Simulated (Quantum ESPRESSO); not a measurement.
# X-ray absorption near the Ga K edge of TiGa in polarised light

TiGa (space group P4/mmm, No. 123); a = 2.796 Å and c = 3.953 Å. Nearest to the absorbing atom are eight Ti at 2.80 Å and four Ga at 2.80 Å. Quantum ESPRESSO's XSpectra gave the spectrum, with PBEsol and dipole transitions into the empty bands. One of the 8 atoms of the repeated cell carries a core hole, and the excited electron sits in the lowest empty state. Each line is drawn as a Lorentzian of 0.91 eV half width that widens to 1.75 eV at 25 eV.

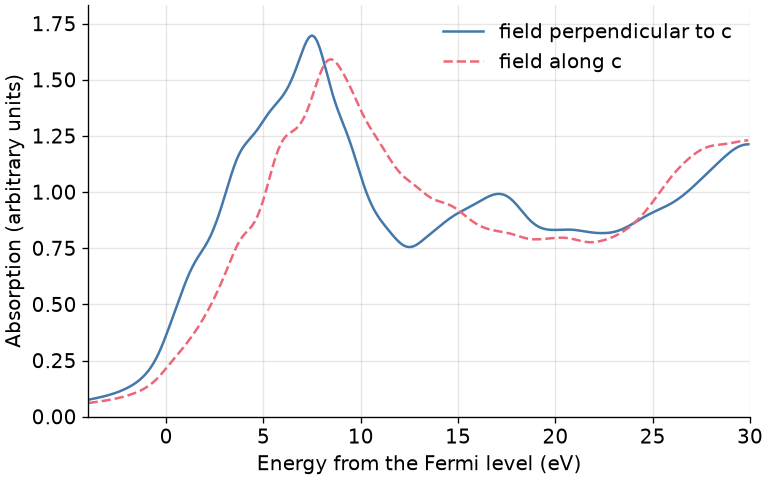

The highest maximum belongs to the field perpendicular to c, at 7.5 eV; the curve for the field along c peaks at 8.5 eV with 94 % of that height. Over the first 5 eV the field perpendicular to c meets 1.6 times the absorption of the field along c. The 1s level is round, so the dependence on direction comes from the empty p states alone. Only 5.6 Å part a hole from its images, so a larger cell could change the shape somewhat. The run says nothing on whether this crystal structure is the stable one.

Unless a measurement is named, the values are calculated.

What the underlying runs cost (PBEsol, TiGa, cutoff 62 Ry), all on 4 MPI ranks of Arm Neoverse V2, shared host:

| program | run | atoms | k-mesh | core hole | wall time |
| --- | --- | --- | --- | --- | --- |
| Quantum ESPRESSO's pw.x | SCF | 2 | 9×9×7 | – | 7.8 s |
| Quantum ESPRESSO's pw.x | SCF | 8 | 6×6×6 | XCH | 1.9 min |
| Quantum ESPRESSO's xspectra.x | absorption spectrum | 8 | 6×6×6 | XCH | 7.8 min |

Each time is that of one step. Some steps read the files of earlier runs, which need not all be listed here.

[This study's Quantum ESPRESSO runs used version 7.5.]
